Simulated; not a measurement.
# SiH₂F₂: Born-Oppenheimer dynamics

What does SiH₂F₂ do in its first 15 fs with a Langevin thermostat, with the temperature set to 1500 K?

The runs use an electronic-structure code, Gaussian basis; BLYP/6-31G*.

## 1. The geometry

An earlier PBE0-D4/def2-TZVP relaxation fixed the geometry.

5 atoms, charge 0, spin multiplicity 1.

Atoms are counted from 1 here; the program's logs count them from 0.

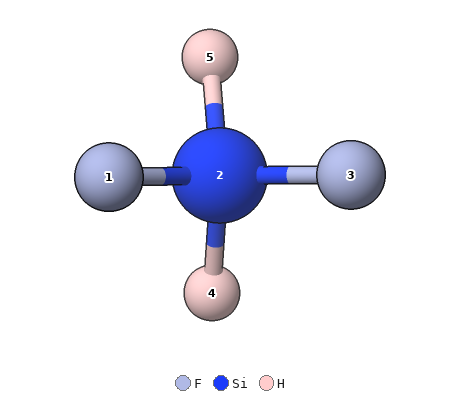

The geometry (fluorine light blue, silicon blue, hydrogen pink); atoms are numbered from 1 in the order of the file.

As a file:

```mol
F2H2Si
  3D, bonds by distance, orders not assigned

  5  4  0  0  0  0  0  0  0  0999 V2000
   -1.0696    0.5237    0.9719 F   0  0
    0.0048   -0.0153   -0.0622 Si  0  0
    1.2574   -0.5354    0.7591 F   0  0
   -0.5802   -1.1533   -0.7947 H   0  0
    0.4374    1.1067   -0.9154 H   0  0
  1  2  8  0
  2  3  8  0
  2  4  8  0
  2  5  8  0
M  END
```

## 2. Dynamics

in.yaml reads:

```yaml
crystal:
  periodic: [false, false, false]
  atoms:
    - {symbol: F, position_ang: [-1.069589, 0.523735, 0.971905]}
    - {symbol: Si, position_ang: [0.004779, -0.015268, -0.062200]}
    - {symbol: F, position_ang: [1.257379, -0.535404, 0.759150]}
    - {symbol: H, position_ang: [-0.580194, -1.153333, -0.794711]}
    - {symbol: H, position_ang: [0.437426, 1.106671, -0.915443]}
basis:
  gaussian: {orbitals: "6-31G*"}
hamiltonian: {xc: {name: BLYP}}
md: {timestep: 0.5 fs, n_steps: 30, ensemble: nvt_langevin, temperature: 1500, initial_velocities: maxwell_boltzmann, friction: 0.01, seed: 933}
```

Launch:

```sh
$ dft run in.yaml --threads 4 --pin off --events-out ev --progress --plain --max-ram 10444MiB
```

Output:

```text
Functional definition: BLYP
  name "BLYP"
  cite "Becke, Phys. Rev. A 38, 3098 (1988) doi:10.1103/PhysRevA.38.3098"
  cite "Lee, Yang & Parr, Phys. Rev. B 37, 785 (1988) doi:10.1103/PhysRevB.37.785"
  parameter beta = 0.0042
  parameter a = 0.04918
  parameter b = 0.132
  parameter c = 0.2533
  parameter d = 0.349
  exchange = b88_x(beta = beta)
  correlation = lyp_c(a = a, b = b, c = c, d = d)
550 factors; their error is unknown
mean field evaluation 1: about -13342.8668 eV, gradient 4.3e1 eV
mean field evaluation 2: about -13335.2697 eV, gradient 8.5e1 eV
mean field evaluation 4: about -13345.5865 eV, gradient 7.0e-1 eV
mean field evaluation 8: about -13345.5413 eV, gradient 2.7e-3 eV
mean field -13345.54129182 eV, -490.4395965415 hartree, gradient 1.8e-5 eV, S^2 0.000000; 0 other end points of the search recorded, 0 dependent functions left out
the calculation of the forces begins
reference -13345.54155839 eV, -490.4396063377 hartree; 17, 17 occupied and 36, 36 virtual orbitals, 550 factors
md step     0: t =     0.00 fs  T =  1200.0 K  F+E_penalty+E_count = -13345.54129182 eV  E_kin = 0.775560 eV  (22 SCF iters)
these checks for a lower state are left out or cut short: starts, cluster_reference, orbital_swaps, neighbouring_geometries, increment
550 factors; their error is unknown
mean field evaluation 16: about -13345.5467 eV, gradient 6.2e-2 eV
mean field -13345.54671407 eV, -490.4397958057 hartree, gradient 7.9e-6 eV, S^2 0.000000; 0 other end points of the search recorded, 0 dependent functions left out
the calculation of the forces begins
reference -13345.54698028 eV, -490.4398055885 hartree; 17, 17 occupied and 36, 36 virtual orbitals, 550 factors
md step     1: t =     0.50 fs  T =  1125.9 K  F+E_penalty+E_count = -13345.54671407 eV  E_kin = 0.727663 eV  (25 SCF iters)
these checks for a lower state are left out or cut short: starts, cluster_reference, orbital_swaps, neighbouring_geometries, increment
550 factors; their error is unknown
mean field -13345.53021670 eV, -490.4391895383 hartree, gradient 8.4e-6 eV, S^2 0.000000; 0 other end points of the search recorded, 0 dependent functions left out
the calculation of the forces begins
reference -13345.53048257 eV, -490.4391993088 hartree; 17, 17 occupied and 36, 36 virtual orbitals, 550 factors
md step     2: t =     1.00 fs  T =  1073.5 K  F+E_penalty+E_count = -13345.53021670 eV  E_kin = 0.693810 eV  (25 SCF iters)
[... from here on, the SCF cycles and remarks between the steps are left out ...]
md step     3: t =     1.50 fs  T =  1036.7 K  F+E_penalty+E_count = -13345.49680956 eV  E_kin = 0.669993 eV  (25 SCF iters)
md step     4: t =     2.00 fs  T =   897.1 K  F+E_penalty+E_count = -13345.45177945 eV  E_kin = 0.579775 eV  (25 SCF iters)
md step     5: t =     2.50 fs  T =   709.9 K  F+E_penalty+E_count = -13345.40453402 eV  E_kin = 0.458805 eV  (26 SCF iters)
md step     6: t =     3.00 fs  T =   653.7 K  F+E_penalty+E_count = -13345.35986923 eV  E_kin = 0.422472 eV  (26 SCF iters)
md step     7: t =     3.50 fs  T =   552.0 K  F+E_penalty+E_count = -13345.31891596 eV  E_kin = 0.356749 eV  (26 SCF iters)
md step     8: t =     4.00 fs  T =   508.2 K  F+E_penalty+E_count = -13345.28415380 eV  E_kin = 0.328469 eV  (25 SCF iters)
md step     9: t =     4.50 fs  T =   456.3 K  F+E_penalty+E_count = -13345.26116841 eV  E_kin = 0.294931 eV  (26 SCF iters)
md step    10: t =     5.00 fs  T =   482.6 K  F+E_penalty+E_count = -13345.25289006 eV  E_kin = 0.311905 eV  (25 SCF iters)
md step    11: t =     5.50 fs  T =   499.4 K  F+E_penalty+E_count = -13345.25387754 eV  E_kin = 0.322786 eV  (26 SCF iters)
md step    12: t =     6.00 fs  T =   502.5 K  F+E_penalty+E_count = -13345.26432984 eV  E_kin = 0.324792 eV  (26 SCF iters)
md step    13: t =     6.50 fs  T =   559.3 K  F+E_penalty+E_count = -13345.28438342 eV  E_kin = 0.361472 eV  (25 SCF iters)
md step    14: t =     7.00 fs  T =   692.8 K  F+E_penalty+E_count = -13345.31374069 eV  E_kin = 0.447751 eV  (26 SCF iters)
md step    15: t =     7.50 fs  T =   806.1 K  F+E_penalty+E_count = -13345.35039657 eV  E_kin = 0.520988 eV  (26 SCF iters)
md step    16: t =     8.00 fs  T =   803.8 K  F+E_penalty+E_count = -13345.38744311 eV  E_kin = 0.519518 eV  (26 SCF iters)
md step    17: t =     8.50 fs  T =   756.7 K  F+E_penalty+E_count = -13345.41622730 eV  E_kin = 0.489059 eV  (23 SCF iters)
md step    18: t =     9.00 fs  T =   814.2 K  F+E_penalty+E_count = -13345.42769101 eV  E_kin = 0.526199 eV  (25 SCF iters)
md step    19: t =     9.50 fs  T =   794.1 K  F+E_penalty+E_count = -13345.41628407 eV  E_kin = 0.513227 eV  (25 SCF iters)
md step    20: t =    10.00 fs  T =   755.8 K  F+E_penalty+E_count = -13345.38294548 eV  E_kin = 0.488497 eV  (24 SCF iters)
md step    21: t =    10.50 fs  T =   696.8 K  F+E_penalty+E_count = -13345.33299072 eV  E_kin = 0.450350 eV  (25 SCF iters)
md step    22: t =    11.00 fs  T =   575.9 K  F+E_penalty+E_count = -13345.27206328 eV  E_kin = 0.372226 eV  (25 SCF iters)
md step    23: t =    11.50 fs  T =   425.7 K  F+E_penalty+E_count = -13345.21058017 eV  E_kin = 0.275144 eV  (26 SCF iters)
md step    24: t =    12.00 fs  T =   396.0 K  F+E_penalty+E_count = -13345.16722987 eV  E_kin = 0.255958 eV  (26 SCF iters)
md step    25: t =    12.50 fs  T =   437.6 K  F+E_penalty+E_count = -13345.15481191 eV  E_kin = 0.282811 eV  (26 SCF iters)
md step    26: t =    13.00 fs  T =   461.5 K  F+E_penalty+E_count = -13345.18081787 eV  E_kin = 0.298252 eV  (25 SCF iters)
md step    27: t =    13.50 fs  T =   555.8 K  F+E_penalty+E_count = -13345.23325323 eV  E_kin = 0.359212 eV  (26 SCF iters)
md step    28: t =    14.00 fs  T =   581.2 K  F+E_penalty+E_count = -13345.28734649 eV  E_kin = 0.375609 eV  (26 SCF iters)
md step    29: t =    14.50 fs  T =   661.6 K  F+E_penalty+E_count = -13345.33541182 eV  E_kin = 0.427561 eV  (26 SCF iters)
these checks for a lower state are left out or cut short: starts, cluster_reference, orbital_swaps, neighbouring_geometries, increment
550 factors; their error is unknown
mean field -13345.37615003 eV, -490.4335276927 hartree, gradient 8.6e-6 eV, S^2 0.000000; 0 other end points of the search recorded, 0 dependent functions left out
the calculation of the forces begins
reference -13345.37641515 eV, -490.4335374359 hartree; 17, 17 occupied and 36, 36 virtual orbitals, 550 factors
550 factors; their error is unknown
mean field -13345.37615003 eV, -490.4335276927 hartree, gradient 8.5e-6 eV, S^2 0.000000; 1 other end points of the search recorded, 0 dependent functions left out
the calculation of the forces begins
reference -13345.37641515 eV, -490.4335374359 hartree; 17, 17 occupied and 36, 36 virtual orbitals, 550 factors
md step    30: t =    15.00 fs  T =   740.2 K  F+E_penalty+E_count = -13345.37615003 eV  E_kin = 0.478421 eV  (22 SCF iters)
Total energy: -13345.37641515 eV, -490.4335374359 hartree
Atom 0 at    -1.154786     0.517450     0.910152 Å, force     1.220198    -0.093183    -0.839871 eV/Å
Atom 1 at     0.048100    -0.045851    -0.088330 Å, force     0.663682    -0.594770     2.587370 eV/Å
Atom 2 at     1.392535    -0.490539     0.833232 Å, force    -1.699513     0.552091    -0.940084 eV/Å
Atom 3 at    -0.537033    -1.223814    -0.694240 Å, force    -0.201810    -0.695733    -0.391181 eV/Å
Atom 4 at     0.571807     0.878978    -1.070183 Å, force     0.017442     0.831594    -0.416235 eV/Å
Dipole moment:    -0.044387     0.028100    -0.337795 e Å
```

Wall time 8 s (4 threads of Arm Neoverse V2, shared host).

## 3. Frames and traces

Every 2 steps, with energies from the start:

| time (fs) | T (K) | potential (meV) | Si2–H5 (Å) |
| --- | --- | --- | --- |
| 0.0 | 1200 | 0.0 | 1.474 |
| 1.0 | 1074 | 11.1 | 1.537 |
| 2.0 | 897 | 89.5 | 1.598 |
| 3.0 | 654 | 181.4 | 1.644 |
| 4.0 | 508 | 257.1 | 1.674 |
| 5.0 | 483 | 288.4 | 1.681 |
| 6.0 | 503 | 277.0 | 1.669 |
| 7.0 | 693 | 227.6 | 1.637 |
| 8.0 | 804 | 153.8 | 1.578 |
| 9.0 | 814 | 113.6 | 1.507 |
| 10.0 | 756 | 158.3 | 1.440 |
| 11.0 | 576 | 269.2 | 1.388 |
| 12.0 | 396 | 374.1 | 1.358 |
| 13.0 | 461 | 360.5 | 1.364 |
| 14.0 | 581 | 253.9 | 1.402 |
| 15.0 | 740 | 165.1 | 1.447 |

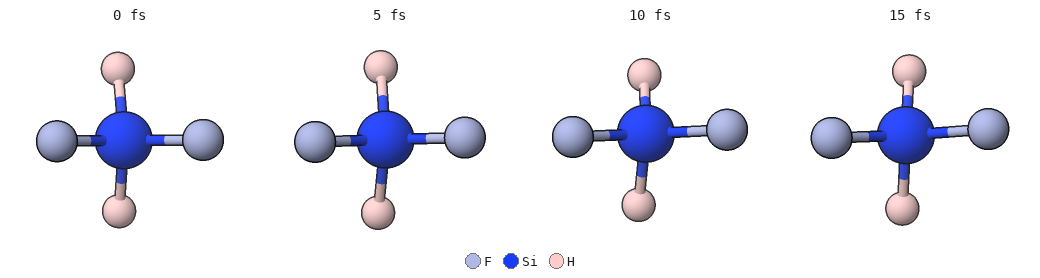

Four frames; sticks are those of the first frame.

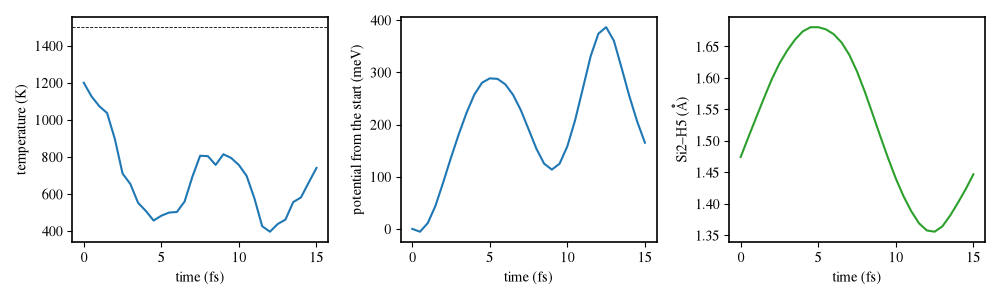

Temperature (the set value dashed), potential energy and the bond that swings most.

Positions (Å) and forces (eV/Å) at 15.0 fs:

```xyz
5

F    -1.155    0.517    0.910    1.220   -0.093   -0.840
Si    0.048   -0.046   -0.088    0.664   -0.595    2.587
F     1.393   -0.491    0.833   -1.700    0.552   -0.940
H    -0.537   -1.224   -0.694   -0.202   -0.696   -0.391
H     0.572    0.879   -1.070    0.017    0.832   -0.416
```

## 4. Results

| quantity | value |
| --- | --- |
| length | 30 steps of 0.5 fs |
| temperature, first and last frame | 1200, 740 K |
| temperature, second half | mean 641 K, from 396 to 814 K |
| swing of the potential | 392 meV |
| range of Si2–H5 | 1.356 to 1.681 Å |

What this shows: From 1200 K at the start the temperature swings between 396 and 1200 K: with 5 atoms there is no steady value. The first value differs from the one set because the log counts other degrees of freedom than the draw of velocities did. Si2–H5 swings most, by 0.32 Å; no bond breaks. A run of 15 fs gives no averages.
